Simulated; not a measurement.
SiH$_{2}$BrF$_{3}$: geometry relaxation

The run: geometry relaxation of SiH$_{2}$BrF$_{3}$. Method and program: RKS PBE0-D4/def2-SVP.

The input holds or restrains some coordinates. Figures and captions count atoms from 1; the log counts them from 0 in places.

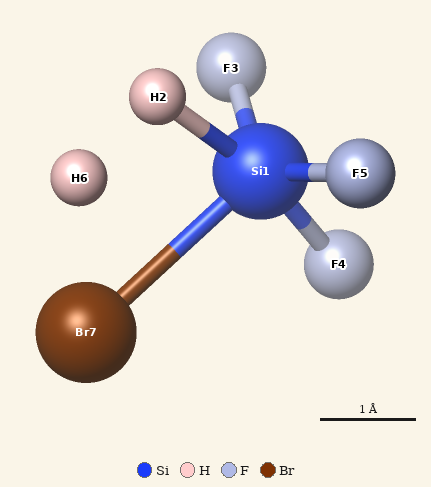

Figure 1. The input geometry (ball-and-stick view, seen at a tilt; atoms are numbered from 1 in the order of the input).

## Input file
```yaml
crystal:
  periodic: [false, false, false]
  atoms:
    - {symbol: Si, position_ang: [-0.441100, 0.015000, 0.294800]}
    - {symbol: H, position_ang: [0.991600, -0.864700, 0.352900]}
    - {symbol: F, position_ang: [-1.219500, -1.341600, -0.009500]}
    - {symbol: F, position_ang: [-1.671000, 0.980600, -0.014600]}
    - {symbol: F, position_ang: [-0.025700, 0.714700, 1.664000]}
    - {symbol: H, position_ang: [1.531800, -0.398600, -0.600600]}
    - {symbol: Br, position_ang: [0.833900, 0.894500, -1.687000]}
basis:
  gaussian: {orbitals: def2-SVP}
hamiltonian: {xc: pbe0, dispersion: d4}
relax: {f_tol: 0.04, max_steps: 150, escape_saddle: false, constraints: [{distance: [0, 6]}, {distance: [1, 5]}, {distance: [0, 1]}, {distance: [5, 6]}]}
```

Run on 8 threads of Intel Xeon, 31 GiB of memory available, shared host.

Run as:
```bash
dft run in.yaml --threads 8 --pin off --events-out ev --progress --plain --max-ram 19148MiB
```

## The program's output
```
Functional definition: PBE0
  name "PBE0"
  cite "Adamo & Barone, J. Chem. Phys. 110, 6158 (1999) doi:10.1063/1.478522"
  cite "Perdew, Burke & Ernzerhof, Phys. Rev. Lett. 77, 3865 (1996) doi:10.1103/PhysRevLett.77.3865"
  parent pbe
  parameter a = 0.25
  parameter kappa = 0.804
  parameter beta = 0.06672455060314922
  exchange = (1 - a)*pbe_x(kappa = kappa, mu = beta*pi^2/3) + a*exact_x
  correlation = pbe_c(beta = beta)
1022 factors; integrals over basis functions are off by at most 3.9e-4 eV
mean field evaluation 1: about -86069.6704 eV, gradient 4.7e1 eV
mean field evaluation 2: about -86065.5442 eV, gradient 7.1e1 eV
mean field evaluation 4: about -86073.1660 eV, gradient 1.9e0 eV
mean field evaluation 8: about -86073.1786 eV, gradient 6.6e-2 eV
mean field evaluation 16: about -86073.1786 eV, gradient 1.6e-5 eV
mean field -86073.17863579 eV, -3163.1309723694 hartree, gradient 1.6e-5 eV, S^2 0.000000; 0 other end points of the search recorded, 0 dependent functions left out
the calculation of the forces begins
reference -86073.17865690 eV, -3163.1309731453 hartree; 39, 39 occupied and 63, 63 virtual orbitals, 1022 factors
relax step   1: F+E_penalty+E_count = -86073.31324772 eV  Δ(F+E_penalty+E_count) = +0.000e0 eV  max|allowed force component| = 7.571e-1 eV/Å  Δτ_max = 0.0000 Å  (26 SCF iters, accepted)
  distance Si 0 - Br 6 held at 2.515289 Å   reaction = +1.0028e0 eV/Å
  distance H 1 - H 5 held at 1.190894 Å   reaction = +1.3735e0 eV/Å
  distance Si 0 - H 1 held at 1.682224 Å   reaction = +8.4973e-2 eV/Å
  distance H 5 - Br 6 held at 1.827413 Å   reaction = +9.2141e-1 eV/Å
these checks for a lower state are left out or cut short: starts, cluster_reference, orbital_swaps, neighbouring_geometries, increment
1022 factors; integrals over basis functions are off by at most 4.0e-4 eV
mean field -86073.38462500 eV, -3163.1385423331 hartree, gradient 2.2e-5 eV, S^2 0.000000; 0 other end points of the search recorded, 0 dependent functions left out
the calculation of the forces begins
reference -86073.38464581 eV, -3163.1385430979 hartree; 39, 39 occupied and 63, 63 virtual orbitals, 1022 factors
relax step   2: F+E_penalty+E_count = -86073.51843860 eV  Δ(F+E_penalty+E_count) = -2.052e-1 eV  max|allowed force component| = 4.419e-1 eV/Å  Δτ_max = 0.2098 Å  (28 SCF iters, accepted)
  distance Si 0 - Br 6 held at 2.515289 Å   reaction = +1.0375e0 eV/Å
  distance H 1 - H 5 held at 1.190894 Å   reaction = +1.7419e0 eV/Å
  distance Si 0 - H 1 held at 1.682224 Å   reaction = -3.0509e-1 eV/Å
  distance H 5 - Br 6 held at 1.827413 Å   reaction = +7.3037e-1 eV/Å
these checks for a lower state are left out or cut short: starts, cluster_reference, orbital_swaps, neighbouring_geometries, increment
1022 factors; integrals over basis functions are off by at most 4.0e-4 eV
mean field -86073.42174514 eV, -3163.1399064734 hartree, gradient 5.6e-6 eV, S^2 0.000000; 0 other end points of the search recorded, 0 dependent functions left out
the calculation of the forces begins
reference -86073.42176586 eV, -3163.1399072345 hartree; 39, 39 occupied and 63, 63 virtual orbitals, 1022 factors
relax step   3: F+E_penalty+E_count = -86073.55479329 eV  Δ(F+E_penalty+E_count) = -3.635e-2 eV  max|allowed force component| = 3.019e-1 eV/Å  Δτ_max = 0.0769 Å  (29 SCF iters, accepted)
  distance Si 0 - Br 6 held at 2.515289 Å   reaction = +9.4226e-1 eV/Å
  distance H 1 - H 5 held at 1.190894 Å   reaction = +2.1200e0 eV/Å
  distance Si 0 - H 1 held at 1.682224 Å   reaction = -5.1711e-1 eV/Å
  distance H 5 - Br 6 held at 1.827413 Å   reaction = +5.0358e-1 eV/Å
these checks for a lower state are left out or cut short: starts, cluster_reference, orbital_swaps, neighbouring_geometries, increment
1022 factors; integrals over basis functions are off by at most 4.0e-4 eV
mean field evaluation 32: about -86073.4235 eV, gradient 1.3e-2 eV
mean field -86073.43250829 eV, -3163.1403020115 hartree, gradient 6.7e-6 eV, S^2 0.000000; 0 other end points of the search recorded, 0 dependent functions left out
the calculation of the forces begins
reference -86073.43252897 eV, -3163.1403027716 hartree; 39, 39 occupied and 63, 63 virtual orbitals, 1022 factors
relax step   4: F+E_penalty+E_count = -86073.56560725 eV  Δ(F+E_penalty+E_count) = -1.081e-2 eV  max|allowed force component| = 1.648e-1 eV/Å  Δτ_max = 0.0354 Å  (27 SCF iters, accepted)
  distance Si 0 - Br 6 held at 2.515289 Å   reaction = +8.6386e-1 eV/Å
  distance H 1 - H 5 held at 1.190894 Å   reaction = +2.0580e0 eV/Å
  distance Si 0 - H 1 held at 1.682224 Å   reaction = -4.3132e-1 eV/Å
  distance H 5 - Br 6 held at 1.827413 Å   reaction = +5.7751e-1 eV/Å
these checks for a lower state are left out or cut short: starts, cluster_reference, orbital_swaps, neighbouring_geometries, increment
1022 factors; integrals over basis functions are off by at most 4.0e-4 eV
mean field -86073.45016588 eV, -3163.1409509163 hartree, gradient 2.1e-5 eV, S^2 0.000000; 0 other end points of the search recorded, 0 dependent functions left out
the calculation of the forces begins
reference -86073.45018644 eV, -3163.1409516717 hartree; 39, 39 occupied and 63, 63 virtual orbitals, 1022 factors
relax step   5: F+E_penalty+E_count = -86073.58277018 eV  Δ(F+E_penalty+E_count) = -1.716e-2 eV  max|allowed force component| = 8.235e-2 eV/Å  Δτ_max = 0.1055 Å  (28 SCF iters, accepted)
  distance Si 0 - Br 6 held at 2.515289 Å   reaction = +6.1577e-1 eV/Å
  distance H 1 - H 5 held at 1.190894 Å   reaction = +2.1387e0 eV/Å
  distance Si 0 - H 1 held at 1.682224 Å   reaction = -2.9664e-1 eV/Å
  distance H 5 - Br 6 held at 1.827413 Å   reaction = +6.7481e-1 eV/Å
these checks for a lower state are left out or cut short: starts, cluster_reference, orbital_swaps, neighbouring_geometries, increment
1022 factors; integrals over basis functions are off by at most 4.0e-4 eV
mean field -86073.45191305 eV, -3163.1410151236 hartree, gradient 6.4e-6 eV, S^2 0.000000; 0 other end points of the search recorded, 0 dependent functions left out
the calculation of the forces begins
reference -86073.45193361 eV, -3163.1410158789 hartree; 39, 39 occupied and 63, 63 virtual orbitals, 1022 factors
relax step   6: F+E_penalty+E_count = -86073.58465292 eV  Δ(F+E_penalty+E_count) = -1.883e-3 eV  max|allowed force component| = 1.792e-2 eV/Å  Δτ_max = 0.0200 Å  (28 SCF iters, accepted)
  distance Si 0 - Br 6 held at 2.515289 Å   reaction = +6.5705e-1 eV/Å
  distance H 1 - H 5 held at 1.190894 Å   reaction = +2.1151e0 eV/Å
  distance Si 0 - H 1 held at 1.682224 Å   reaction = -2.9321e-1 eV/Å
  distance H 5 - Br 6 held at 1.827413 Å   reaction = +6.6178e-1 eV/Å
1022 factors; integrals over basis functions are off by at most 4.0e-4 eV
mean field evaluation 64: about -86073.4519 eV, gradient 8.8e-4 eV
```

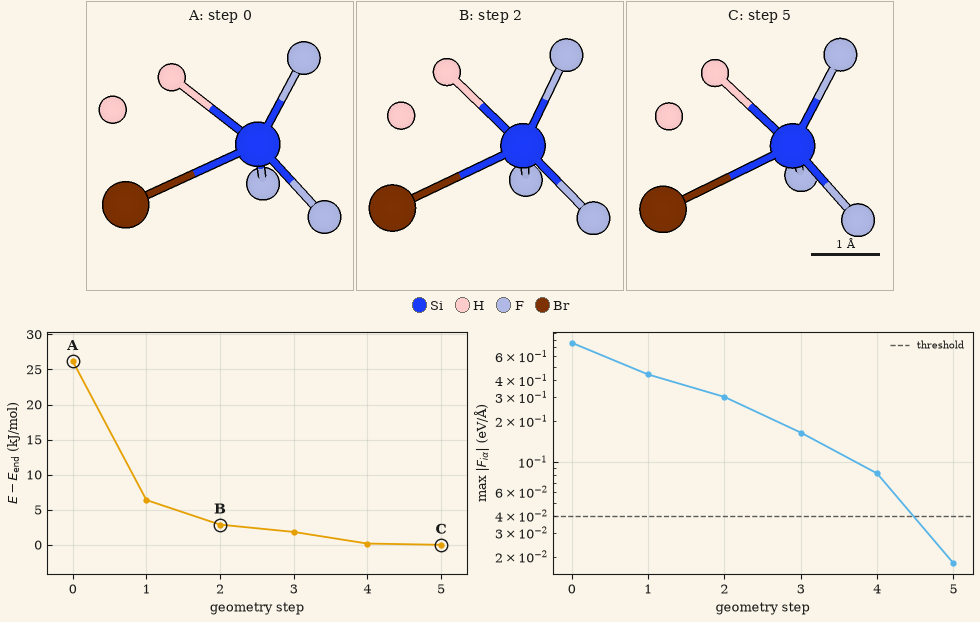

Figure 2. Frames of the restrained relaxation (ball-and-stick view, seen at a tilt) above the curves, on which the letters mark them (the first geometry is step 0 here and step 1 in the log).

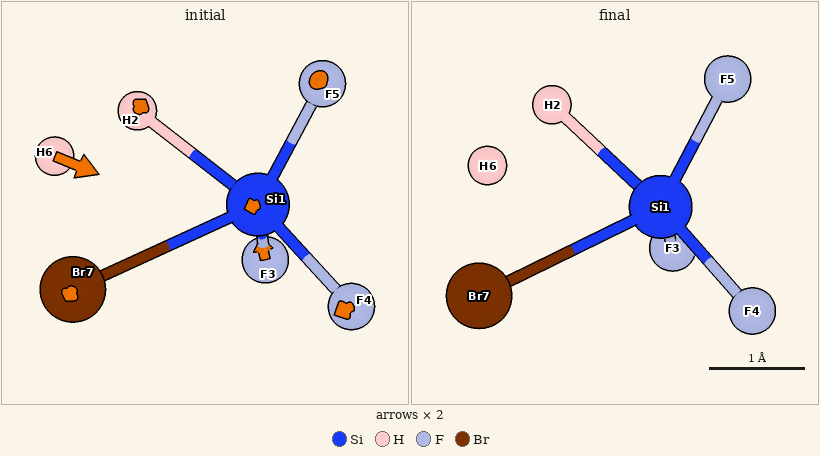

Figure 3. Before (left) and after (right) the restrained relaxation, at one scale (ball-and-stick view, seen at a tilt). The orange arrows give the displacements, magnified 2 times. The energy falls by 26.2 kJ/mol in 5 geometry steps. Largest force component: 0.76 eV/Å at the start, 0.018 eV/Å at the end. H6 moves most after the best rigid fit: 0.26 Å. By element the largest moves are H 0.26 Å, F 0.13 Å, Br 0.10 Å, Si 0.09 Å. Distances before and after: Si1–F3 1.593 → 1.607 Å. Among the angles that change: F3–Si1–F5 131.7° → 120.2°, H2–Si1–Br7 77.2° → 85.0°, H2–Si1–F3 88.7° → 83.2°. (Atoms are counted from 1 in the order of the input.)

```
mean field -86073.45191305 eV, -3163.1410151236 hartree, gradient 6.4e-6 eV, S^2 0.000000; 1 other end points of the search recorded, 0 dependent functions left out
the calculation of the forces begins
reference -86073.45193361 eV, -3163.1410158789 hartree; 39, 39 occupied and 63, 63 virtual orbitals, 1022 factors
Total energy: -86073.58467347 eV, -3163.1458939790 hartree
Atom 0 at    -0.386607     0.039231     0.226971 Å, force     0.099588     0.401924    -0.564200 eV/Å
Atom 1 at     0.978081    -0.922203     0.434695 Å, force     0.813340     0.906676    -1.690096 eV/Å
Atom 2 at    -1.126785    -1.378696     0.075473 Å, force    -0.010905     0.003777     0.001420 eV/Å
Atom 3 at    -1.611095     1.025254    -0.110975 Å, force    -0.008472    -0.001342     0.007903 eV/Å
Atom 4 at     0.015744     0.590439     1.681477 Å, force    -0.009849     0.005027     0.002357 eV/Å
Atom 5 at     1.294063    -0.312194    -0.538070 Å, force    -0.738343    -0.618121     1.283754 eV/Å
Atom 6 at     0.836598     0.958069    -1.769571 Å, force    -0.145359    -0.697941     0.958861 eV/Å
Dipole moment:     0.424740    -0.168032    -0.096142 e Å
```

## Trajectory as extended XYZ (Å, eV, eV/Å), 6 frames, from step=1 to step=6
```
7
Properties=species:S:1:pos:R:3:forces:R:3 step=1 energy=-86073.31325
Si   -0.4411    0.0150    0.2948    0.9486   0.4752  -1.2859
H     0.9916   -0.8647    0.3529    0.6013   0.2884  -0.7805
F    -1.2195   -1.3416   -0.0095    0.1232  -0.7571   0.2360
F    -1.6710    0.9806   -0.0146   -0.5737   0.6429  -0.3837
F    -0.0257    0.7147    1.6640    0.4148  -0.2554   0.6595
H     1.5318   -0.3986   -0.6006   -1.6682   0.3761   0.7241
Br    0.8339    0.8945   -1.6870    0.1541  -0.7702   0.8304
7
Properties=species:S:1:pos:R:3:forces:R:3 step=2 energy=-86073.51844
Si   -0.3948    0.0115    0.2666    0.2595   0.8351  -1.2259
H     0.9889   -0.9303    0.4351    0.5869   0.7696  -1.3560
F    -1.1588   -1.3631   -0.0197    0.0770  -0.4419   0.2327
F    -1.6247    0.9933   -0.0631   -0.1978   0.1602  -0.0565
F     0.0313    0.6877    1.6504    0.2010  -0.2308   0.4128
H     1.3406   -0.3395   -0.5373   -0.9647  -0.2410   0.9792
Br    0.8173    0.9403   -1.7321    0.0382  -0.8512   1.0138
7
Properties=species:S:1:pos:R:3:forces:R:3 step=3 energy=-86073.55479
Si   -0.3914    0.0378    0.2321   -0.0606   0.7629  -0.8980
H     0.9590   -0.9375    0.4661    0.8525   0.9108  -1.7199
F    -1.1063   -1.3755   -0.0291   -0.0682  -0.1044   0.1420
F    -1.6652    0.9970   -0.0384    0.3019  -0.1300  -0.0537
F     0.0773    0.6644    1.6337   -0.0510  -0.0758   0.1668
H     1.2718   -0.3252   -0.5062   -0.6282  -0.7127   1.3197
Br    0.8548    0.9390   -1.7582   -0.3463  -0.6508   1.0431
7
Properties=species:S:1:pos:R:3:forces:R:3 step=4 energy=-86073.56561
Si   -0.3885    0.0319    0.2373   -0.0067   0.6828  -0.8356
H     0.9689   -0.9368    0.4586    0.7692   0.9122  -1.6642
F    -1.1176   -1.3790   -0.0098    0.0079  -0.0312   0.1648
F    -1.6413    1.0037   -0.0635    0.1474  -0.0807  -0.0044
F     0.0627    0.6548    1.6485   -0.0549  -0.1381   0.0780
H     1.2746   -0.3207   -0.5136   -0.6330  -0.6456   1.2412
Br    0.8413    0.9459   -1.7575   -0.2299  -0.6994   1.0202
7
Properties=species:S:1:pos:R:3:forces:R:3 step=5 energy=-86073.58277
Si   -0.3842    0.0422    0.2214    0.0629   0.3683  -0.4948
H     0.9804   -0.9193    0.4291    0.8295   0.9074  -1.7003
F    -1.1297   -1.3732    0.0945   -0.0165  -0.0823  -0.0656
F    -1.6105    1.0256   -0.1118   -0.0164   0.0556  -0.0569
F     0.0017    0.5766    1.6846    0.0678   0.0624   0.0524
H     1.3006   -0.3111   -0.5434   -0.7611  -0.6223   1.3017
Br    0.8416    0.9590   -1.7745   -0.1661  -0.6891   0.9635
7
Properties=species:S:1:pos:R:3:forces:R:3 step=6 energy=-86073.58465
Si   -0.3866    0.0392    0.2270    0.0996   0.4019  -0.5642
H     0.9781   -0.9222    0.4347    0.8133   0.9067  -1.6901
F    -1.1268   -1.3787    0.0755   -0.0109   0.0038   0.0014
F    -1.6111    1.0253   -0.1110   -0.0085  -0.0013   0.0079
F     0.0157    0.5904    1.6815   -0.0098   0.0050   0.0024
H     1.2941   -0.3122   -0.5381   -0.7383  -0.6181   1.2838
Br    0.8366    0.9581   -1.7696   -0.1454  -0.6979   0.9589
```

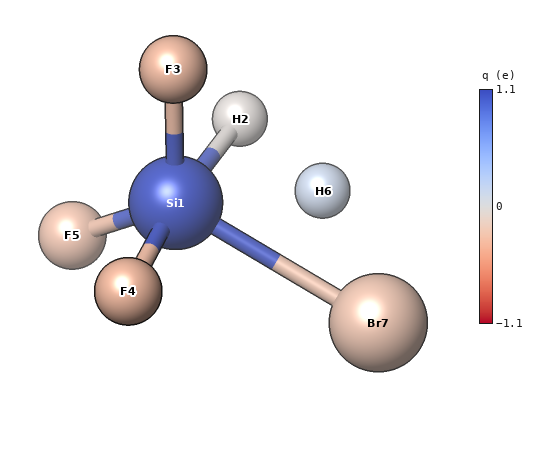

Figure 4. Mulliken charges, as the colour of each atom (ball-and-stick view, seen at a tilt; atoms are numbered from 1 in the order of the input; Mulliken charges depend strongly on the basis). By element: Si +1.06, H −0.04 to +0.16, F −0.31 and Br −0.25 e.

## Summary

| quantity | value |
| --- | --- |
| outcome | converged under the restraints of the input |
| total energy | −86073.5847 eV |
| mean-field energy | −86073.4519 eV |
| dispersion energy | −0.1327 eV |
| SCF solution under orbital rotations | stable |
| largest force (length of the vector) at the end, held atoms and coordinates included | 2.083 eV/Å |
| dipole moment | 2.24 D |
| wall time | 3.9 s (CPU time 24 s) |
| peak memory | 0.26 GiB |
